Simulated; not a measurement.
**GeI4: a trial structure relaxed**

Aim: relax GeI4 from this start, structure listed in a database for this formula (Pa-3, No. 205), and see where it ends.

Program: an electronic-structure code. Level of theory: DFT PBE, scalar-relativistic, plane waves, PAW. These are calculated values, not measurements.

### 1 The starting structure

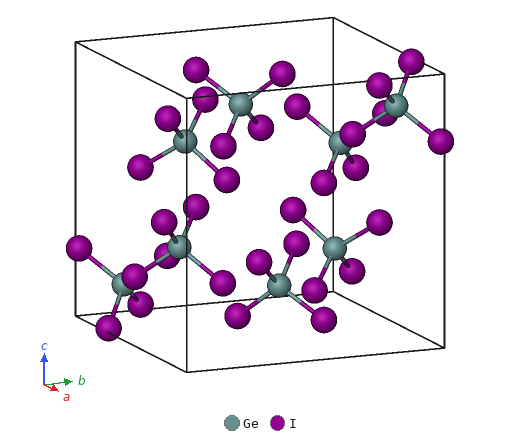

Start, viewed slightly off an axis; germanium teal, iodine purple.

Structure file:

```cif
data_structure
_symmetry_space_group_name_H-M 'P 1'
_symmetry_Int_Tables_number 1
_cell_length_a 12.2999
_cell_length_b 12.2999
_cell_length_c 12.2999
_cell_angle_alpha 90.000
_cell_angle_beta 90.000
_cell_angle_gamma 90.000
_cell_volume 1860.84
loop_
_atom_site_label
_atom_site_type_symbol
_atom_site_fract_x
_atom_site_fract_y
_atom_site_fract_z
_atom_site_occupancy
Ge1 Ge 0.13082 0.13082 0.13082 1
Ge2 Ge 0.36918 0.86918 0.63082 1
Ge3 Ge 0.63082 0.36918 0.86918 1
Ge4 Ge 0.86918 0.63082 0.36918 1
Ge5 Ge 0.86918 0.86918 0.86918 1
Ge6 Ge 0.63082 0.13082 0.36918 1
Ge7 Ge 0.36918 0.63082 0.13082 1
Ge8 Ge 0.13082 0.36918 0.63082 1
I1 I 0.24873 0.24873 0.24873 1
I2 I 0.25127 0.75127 0.74873 1
I3 I 0.74873 0.25127 0.75127 1
I4 I 0.75127 0.74873 0.25127 1
I5 I 0.75127 0.75127 0.75127 1
I6 I 0.74873 0.24873 0.25127 1
I7 I 0.25127 0.74873 0.24873 1
I8 I 0.24873 0.25127 0.74873 1
I9 I 0.02065 0.00512 0.25011 1
I10 I 0.25011 0.02065 0.00512 1
I11 I 0.00512 0.25011 0.02065 1
I12 I 0.49488 0.74989 0.52065 1
I13 I 0.75011 0.47935 0.99488 1
I14 I 0.99488 0.75011 0.47935 1
I15 I 0.24989 0.97935 0.50512 1
I16 I 0.74989 0.52065 0.49488 1
I17 I 0.50512 0.24989 0.97935 1
I18 I 0.52065 0.49488 0.74989 1
I19 I 0.97935 0.50512 0.24989 1
I20 I 0.47935 0.99488 0.75011 1
I21 I 0.97935 0.99488 0.74989 1
I22 I 0.74989 0.97935 0.99488 1
I23 I 0.99488 0.74989 0.97935 1
I24 I 0.50512 0.25011 0.47935 1
I25 I 0.24989 0.52065 0.00512 1
I26 I 0.00512 0.24989 0.52065 1
I27 I 0.75011 0.02065 0.49488 1
I28 I 0.25011 0.47935 0.50512 1
I29 I 0.49488 0.75011 0.02065 1
I30 I 0.47935 0.50512 0.25011 1
I31 I 0.02065 0.49488 0.75011 1
I32 I 0.52065 0.00512 0.24989 1
```

### 2 Quick check of gap, pressure and forces

Input file input.yaml:

```yaml
crystal:
  lattice:
    - [12.29993094, 0.0, 0.0]
    - [0.0, 12.29993094, 0.0]
    - [0.0, 0.0, 12.29993094]
  atoms:
    - { symbol: Ge, position: [0.13081712, 0.13081712, 0.13081712] }
    - { symbol: Ge, position: [0.36918288, 0.86918288, 0.63081712] }
    - { symbol: Ge, position: [0.63081712, 0.36918288, 0.86918288] }
    - { symbol: Ge, position: [0.86918288, 0.63081712, 0.36918288] }
    - { symbol: Ge, position: [0.86918288, 0.86918288, 0.86918288] }
    - { symbol: Ge, position: [0.63081712, 0.13081712, 0.36918288] }
    - { symbol: Ge, position: [0.36918288, 0.63081712, 0.13081712] }
    - { symbol: Ge, position: [0.13081712, 0.36918288, 0.63081712] }
    - { symbol: I, position: [0.24873267, 0.24873267, 0.24873267] }
    - { symbol: I, position: [0.25126733, 0.75126733, 0.74873267] }
    - { symbol: I, position: [0.74873267, 0.25126733, 0.75126733] }
    - { symbol: I, position: [0.75126733, 0.74873267, 0.25126733] }
    - { symbol: I, position: [0.75126733, 0.75126733, 0.75126733] }
    - { symbol: I, position: [0.74873267, 0.24873267, 0.25126733] }
    - { symbol: I, position: [0.25126733, 0.74873267, 0.24873267] }
    - { symbol: I, position: [0.24873267, 0.25126733, 0.74873267] }
    - { symbol: I, position: [0.02064944, 0.00511969, 0.25011349] }
    - { symbol: I, position: [0.25011349, 0.02064944, 0.00511969] }
    - { symbol: I, position: [0.00511969, 0.25011349, 0.02064944] }
    - { symbol: I, position: [0.49488031, 0.74988651, 0.52064944] }
    - { symbol: I, position: [0.75011349, 0.47935056, 0.99488031] }
    - { symbol: I, position: [0.99488031, 0.75011349, 0.47935056] }
    - { symbol: I, position: [0.24988651, 0.97935056, 0.50511969] }
    - { symbol: I, position: [0.74988651, 0.52064944, 0.49488031] }
    - { symbol: I, position: [0.50511969, 0.24988651, 0.97935056] }
    - { symbol: I, position: [0.52064944, 0.49488031, 0.74988651] }
    - { symbol: I, position: [0.97935056, 0.50511969, 0.24988651] }
    - { symbol: I, position: [0.47935056, 0.99488031, 0.75011349] }
    - { symbol: I, position: [0.97935056, 0.99488031, 0.74988651] }
    - { symbol: I, position: [0.74988651, 0.97935056, 0.99488031] }
    - { symbol: I, position: [0.99488031, 0.74988651, 0.97935056] }
    - { symbol: I, position: [0.50511969, 0.25011349, 0.47935056] }
    - { symbol: I, position: [0.24988651, 0.52064944, 0.00511969] }
    - { symbol: I, position: [0.00511969, 0.24988651, 0.52064944] }
    - { symbol: I, position: [0.75011349, 0.02064944, 0.49488031] }
    - { symbol: I, position: [0.25011349, 0.47935056, 0.50511969] }
    - { symbol: I, position: [0.49488031, 0.75011349, 0.02064944] }
    - { symbol: I, position: [0.47935056, 0.50511969, 0.25011349] }
    - { symbol: I, position: [0.02064944, 0.49488031, 0.75011349] }
    - { symbol: I, position: [0.52064944, 0.00511969, 0.24988651] }
basis:
  ecutwfc: 420
kpoints:
  mp_grid: { grid: [2, 2, 2] }
hamiltonian:
  xc: pbe
scf:
  occupations: { method: gaussian, width: 0.1 }
  lower_state_search: "off"
output:
  forces: true
  stress: true
  eigenvalues: true
```

Run with:

```
> dft run input.yaml --threads 4 --pin off --max-ram 10240MiB --backend cpu --events-out ev --progress --plain --runs-dir out
```

The log of the run:

```text
Warning: RAYON_NUM_THREADS=4 ignored (pool sized by the plan → 4); use --threads N
Engine: dft, x86_64-unknown-linux-gnu
Pseudopotentials: kind: paw
Pseudopotential: Ge, paw, valence charge 14, recommended cutoff 420 eV (normal), Ge.paw
Pseudopotential: I, paw, valence charge 17, recommended cutoff 420 eV (normal), I.paw
Functional definition: PBE
  parameter kappa = 0.804
  parameter beta = 0.06672455060314922
  exchange = pbe_x(kappa = kappa, mu = beta*pi^2/3)
  correlation = pbe_c(beta = beta)
Crystal: 40 atoms, lattice volume = 1860.836 Å³
Basis set: ecut = 420 eV, 36377 PW (Γ), exchange–correlation on 180×180×180 points (8 copies of the dense FFT grid, shifted against one another)
Bands: 394, of which v1, the nominal top of the filled ones, is band 328 counted from 1 (327 counted from 0)
Symmetry: 24 space group operations
Space group: Pa-3 (ITA 205), of the structure as read, at distance tolerance 1.2e-4 Å
k-points: 4 of 8
Non-local potential: Ge, projectors of the file, l = 0: 2, l = 1: 2, l = 2: 3, l = 3: 1
Non-local potential: I, projectors of the file, l = 0: 2, l = 1: 2, l = 2: 2, l = 3: 2
PAW form: soft (Blöchl's): semilocal exchange-correlation on the pseudo side does not see the compensation charge
PAW one-centre angular grid: Ge, 590 points (default); XC on 64 Gauss nodes
PAW one-centre angular grid: I, 590 points (default); XC on 64 Gauss nodes
Initial density: superposition of atomic densities (neutral atoms: chi_scale 0, normalization atom), corrected by the library's trained network
Initial wavefunctions: pseudopotential atomic-orbital guess
Functional: x = pbe(κ = 0.804, μ = 0.2195149727645171), c = pbe(β = 0.06672455060314922)
SCF iter   1: F=—  HF=-274783.992585 eV  |F-HF|=—  |Δ(HF+E_count)|=         —  Δρ=7.90e-4  dr2=1.92e-2  ethr=1.77e-3  ⟨swp⟩=7.5  Hψ=6371  notcnv=0  defer=111
preconditioner: auto → Resta (q_TF=auto, 2.293 Å⁻¹)  ε∞=3.0  [insulator: Δε(μ)=2.029 eV  Ē_g=9.859 eV  σ=0.100 eV  W_gap=1.00  n_scr=388 (ndim 8)  ℏωp=13.8 eV  f_vac=0.203  D(μ)=0.00/eV (n_scr^D=0)  ε∞_Penn≈3.0]
SCF iter   2: F=—  HF=-274783.981057 eV  |F-HF|=—  |Δ(HF+E_count)|=   1.15e-2  Δρ=4.82e-4  dr2=5.34e-3  ethr=2.93e-6  ⟨swp⟩=3.0  Hψ=3797  notcnv=0  defer=111
SCF iter   3: F=—  HF=-274783.981816 eV  |F-HF|=—  |Δ(HF+E_count)|=   7.59e-4  Δρ=2.60e-4  dr2=9.32e-4  ethr=8.14e-7  ⟨swp⟩=2.0  Hψ=1675  notcnv=0  defer=55
automatic band count: iteration 3 solves 380 bands in place of 394: the levels show a gap, and the empty bands left out lie too high to hold charge; the band table lists the bands solved (type scf.n_extra_bands for more)
SCF iter   4: F=—  HF=-274783.983219 eV  |F-HF|=—  |Δ(HF+E_count)|=   1.40e-3  Δρ=6.31e-5  dr2=1.80e-4  ethr=1.42e-7  ⟨swp⟩=2.0  Hψ=2016  notcnv=0  defer=55
SCF iter   5: F=—  HF=-274783.983231 eV  |F-HF|=—  |Δ(HF+E_count)|=   1.21e-5  Δρ=3.07e-5  dr2=6.82e-5  ethr=2.75e-8  ⟨swp⟩=2.0  Hψ=1868  notcnv=0  defer=55
SCF iter   6: F=—  HF=-274783.982987 eV  |F-HF|=—  |Δ(HF+E_count)|=   2.44e-4  Δρ=9.01e-6  dr2=2.35e-6  ethr=1.04e-8  ⟨swp⟩=2.0  Hψ=1712  notcnv=0  defer=55
SCF iter   7: F=—  HF=-274783.982989 eV  |F-HF|=—  |Δ(HF+E_count)|=   1.68e-6  Δρ=2.60e-6  dr2=1.80e-7  ethr=3.58e-10  ⟨swp⟩=2.0  Hψ=2016  notcnv=0  defer=55
SCF iter   8: F=-274783.982989 eV  HF=-274783.982989 eV  |F-HF|=1.18e-8  |Δ(HF+E_count)|=   4.28e-7  Δρ=9.73e-7  dr2=2.69e-8  ethr=1.52e-11  ⟨swp⟩=14.5  Hψ=6972  notcnv=0
SCF 1 converged in 8 iterations: F = -274783.982989 eV  dr2 = 2.69e-8
SCF converged after 8 iterations
Free energy (F): -274783.982989 eV
Harris-Foulkes:  -274783.982989 eV  (|F-HF|=1.18e-8)
Internal energy: -274783.982989 eV  (E = F + TS)
E sigma→0 (E₀):  -274783.982989 eV
Fermi energy:    3.697971 eV
--- Per-component energies (eV) ---
  E_band       = -15259.818503
  E_kinetic    = 6908.974474
  E_local      = -98702.184950  (includes V_loc(G=0)·N_el)
  E_nonlocal   = 440.671707
  E_hartree    = 48256.543191
  E_xc         = -4679.974222
  E_vxc        = -4599.698322  (∫ρ·V_xc dr)
  E_paw        = -170273.497647  (= ΣΔE_a)
  E_vpaw       = -15820.676930  (= ΣTr[D̂ρ^β])
  E_aug_tail   = 0.002307  (compensation charges beyond the density's cutoff)
  E_ewald      = -56734.517848
  E_smearing   = -0.000000  (= −TS)
  E_closure    = -0.000000  (closes the sum)
  Σ components = -274783.982989   (vs F -274783.982989, Δ=0.00e0)
--- Forces (eV/Å), atoms counted from 1 ---
  atom   1  Ge    -0.00963024    -0.00963024    -0.00963024
  atom   2  Ge     0.00963024     0.00963024    -0.00963024
  atom   3  Ge    -0.00963024     0.00963024     0.00963024
  atom   4  Ge     0.00963024    -0.00963024     0.00963024
  atom   5  Ge     0.00963024     0.00963024     0.00963024
  atom   6  Ge    -0.00963024    -0.00963024     0.00963024
  atom   7  Ge     0.00963024    -0.00963024    -0.00963024
  atom   8  Ge    -0.00963024     0.00963024    -0.00963024
  atom   9  I      0.14613262     0.14613262     0.14613262
  atom  10  I     -0.14613262    -0.14613262     0.14613262
  atom  11  I      0.14613262    -0.14613262    -0.14613262
  atom  12  I     -0.14613262     0.14613262    -0.14613262
  atom  13  I     -0.14613262    -0.14613262    -0.14613262
  atom  14  I      0.14613262     0.14613262    -0.14613262
  atom  15  I     -0.14613262     0.14613262     0.14613262
  atom  16  I      0.14613262    -0.14613262     0.14613262
  atom  17  I     -0.10233031    -0.13358767     0.12537825
  atom  18  I      0.12537825    -0.10233031    -0.13358767
  atom  19  I     -0.13358767     0.12537825    -0.10233031
  atom  20  I      0.13358767    -0.12537825    -0.10233031
  atom  21  I      0.12537825     0.10233031     0.13358767
  atom  22  I      0.13358767     0.12537825     0.10233031
  atom  23  I     -0.12537825     0.10233031    -0.13358767
  atom  24  I     -0.12537825    -0.10233031     0.13358767
  atom  25  I     -0.13358767    -0.12537825     0.10233031
  atom  26  I     -0.10233031     0.13358767    -0.12537825
  atom  27  I      0.10233031    -0.13358767    -0.12537825
  atom  28  I      0.10233031     0.13358767     0.12537825
  atom  29  I      0.10233031     0.13358767    -0.12537825
  atom  30  I     -0.12537825     0.10233031     0.13358767
  atom  31  I      0.13358767    -0.12537825     0.10233031
  atom  32  I     -0.13358767     0.12537825     0.10233031
  atom  33  I     -0.12537825    -0.10233031    -0.13358767
  atom  34  I     -0.13358767    -0.12537825    -0.10233031
  atom  35  I      0.12537825    -0.10233031     0.13358767
  atom  36  I      0.12537825     0.10233031    -0.13358767
  atom  37  I      0.13358767     0.12537825    -0.10233031
  atom  38  I      0.10233031    -0.13358767     0.12537825
  atom  39  I     -0.10233031     0.13358767     0.12537825
  atom  40  I     -0.10233031    -0.13358767    -0.12537825
  max |Σ_I F_I| component: 1.39e-16 eV/Å
--- Stress (GPa, compression-positive) ---
        0.935731       0.000000       0.000000
        0.000000       0.935731       0.000000
        0.000000       0.000000       0.935731
  P = ⅓ Tr σ = 0.9357 GPa (9.357 kbar)
--- Band table (eV) ---
  k-point 0: bands = ["-41.1903", "-41.1903", "-41.1903", "-41.1902", "-41.1902", "-41.1902", "-41.1901", "-41.1901", "-41.1897", "-41.1897", "-41.1897", "-41.1897", "-41.1897", "-41.1897", "-41.1897", "-41.1897", "-41.1897", "-41.1897", "-41.1896", "-41.1896", "-41.1896", "-41.1896", "-41.1896", "-41.1896", "-41.1503", "-41.1503", "-41.1503", "-41.1503", "-41.1503", "-41.1503", "-41.1503", "-41.1503", "-41.1045", "-41.1045", "-41.1045", "-41.1045", "-41.1045", "-41.1045", "-41.1044", "-41.1044", "-41.1044", "-41.1044", "-41.1044", "-41.1044", "-41.1044", "-41.1044", "-41.1044", "-41.1044", "-41.1044", "-41.1044", "-41.1043", "-41.1043", "-41.1043", "-41.1043", "-41.1043", "-41.1043", "-41.1019", "-41.1019", "-41.1019", "-41.1019", "-41.1019", "-41.1019", "-41.1019", "-41.1019", "-41.1019", "-41.1019", "-41.1019", "-41.1019", "-41.1019", "-41.1019", "-41.1019", "-41.1019", "-41.1017", "-41.1017", "-41.1017", "-41.1017", "-41.1017", "-41.1017", "-41.1017", "-41.1017", "-41.0608", "-41.0608", "-41.0608", "-41.0608", "-41.0608", "-41.0608", "-41.0608", "-41.0608", "-41.0608", "-41.0608", "-41.0608", "-41.0608", "-41.0608", "-41.0608", "-41.0608", "-41.0608", "-40.8703", "-40.8703", "-40.8703", "-40.8703", "-40.8703", "-40.8703", "-40.8703", "-40.8702", "-40.8702", "-40.8702", "-40.8702", "-40.8702", "-40.8702", "-40.8702", "-40.8702", "-40.8702", "-40.8702", "-40.8702", "-40.8702", "-40.8702", "-40.8702", "-40.8702", "-40.8702", "-40.8702", "-40.8702", "-40.8702", "-40.8702", "-40.8702", "-40.8702", "-40.8702", "-40.8702", "-40.8702", "-40.8702", "-40.8702", "-40.8702", "-40.8702", "-40.8702", "-40.8702", "-40.8702", "-40.8702", "-40.8702", "-40.8701", "-40.8701", "-40.8701", "-40.8701", "-40.8701", "-40.8701", "-40.8701", "-40.8223", "-40.8223", "-40.8223", "-40.8223", "-40.8223", "-40.8223", "-40.8223", "-40.8223", "-40.8223", "-40.8223", "-40.8223", "-40.8223", "-40.8223", "-40.8223", "-40.8223", "-40.8223", "-21.8355", "-21.8355", "-21.8355", "-21.8355", "-21.8355", "-21.8355", "-21.8355", "-21.8355", "-21.8355", "-21.8355", "-21.8355", "-21.8355", "-21.8355", "-21.8355", "-21.8355", "-21.8355", "-21.8355", "-21.8355", "-21.8355", "-21.8355", "-21.8355", "-21.8355", "-21.8355", "-21.8355", "-21.8061", "-21.8061", "-21.8061", "-21.8061", "-21.8061", "-21.8061", "-21.8061", "-21.8061", "-21.8061", "-21.8061", "-21.8061", "-21.8061", "-21.8061", "-21.8061", "-21.8061", "-21.8061", "-9.7914", "-9.6509", "-9.6509", "-9.6509", "-9.6399", "-9.6399", "-9.6399", "-9.6167", "-8.7030", "-8.7030", "-8.7030", "-8.6633", "-8.6633", "-8.6633", "-8.6249", "-8.6172", "-8.6172", "-8.6172", "-8.6052", "-8.6052", "-8.5862", "-8.5862", "-8.5862", "-8.5332", "-8.5332", "-8.5292", "-8.5292", "-8.5292", "-8.5082", "-8.5082", "-8.5082", "-8.5042", "-4.4874", "-4.3169", "-4.3169", "-4.3169", "-4.2990", "-4.2871", "-4.2871", "-4.2871", "-0.4808", "-0.4808", "-0.4808", "-0.4016", "-0.3544", "-0.3544", "-0.3544", "-0.3095", "-0.2605", "-0.2605", "-0.2605", "-0.2488", "-0.2488", "-0.1480", "-0.1480", "-0.1480", "-0.1376", "-0.1376", "-0.1376", "-0.1065", "-0.1065", "-0.0219", "-0.0219", "-0.0219", "1.0973", "1.0973", "1.0973", "1.3517", "1.3517", "1.3689", "1.3689", "1.3689", "1.4076", "1.4076", "1.4076", "1.4729", "1.4729", "1.4729", "1.5516", "1.5516", "1.5706", "1.6798", "1.6798", "1.6798", "1.7766", "1.7766", "1.7766", "1.8601", "1.8601", "1.8601", "1.9375", "1.9375", "2.0254", "2.0254", "2.0254", "2.0709", "2.1535", "2.1535", "2.1535", "2.1842", "2.1842", "2.2034", "2.2034", "2.2034", "2.2045", "2.3250", "2.3815", "2.3815", "2.3815", "2.3931", "2.3931", "2.3931", "2.5371", "2.5371", "2.5371", "2.6061", "2.6061", "2.6214", "2.6214", "2.6214", "2.6246", "2.6246", "2.6246", "2.6321", "2.6321", "2.6836", "2.6836", "2.6836", "4.7127", "4.7127", "4.7127", "4.7517", "4.7517", "4.7517", "4.7627", "4.7748", "6.6781", "6.8805", "6.8805", "7.1552", "7.1552", "7.1552", "7.1809", "7.1809", "7.1809", "7.2615", "7.2615", "7.2615", "7.3034", "7.3034", "7.3308", "7.4238", "7.4238", "7.4238", "7.5665", "7.5665", "7.5666", "7.5839", "7.5839", "7.5839", "8.3607", "9.4483", "9.4483", "9.4483", "9.4671", "9.4671", "9.4671", "9.6012", "9.6012", "9.6012", "9.7688", "9.7688", "9.7688", "9.7888", "9.9401", "9.9401", "9.9401", "9.9657", "9.9657", "10.0809"]
[... 3 lines left out ...]
```

It took 29 s on 4 threads of Intel Xeon 6975P-C (Granite Rapids), shared host; peak memory 7.4 GiB.

The probe gives pressure 0.9 GPa, largest force 0.25 eV/Å, gap on this mesh 2.03 eV. By this gap the next run takes a mesh of 4×4×4 and a smearing of 0.02 eV.

(Part 1 of 3 ends here.)
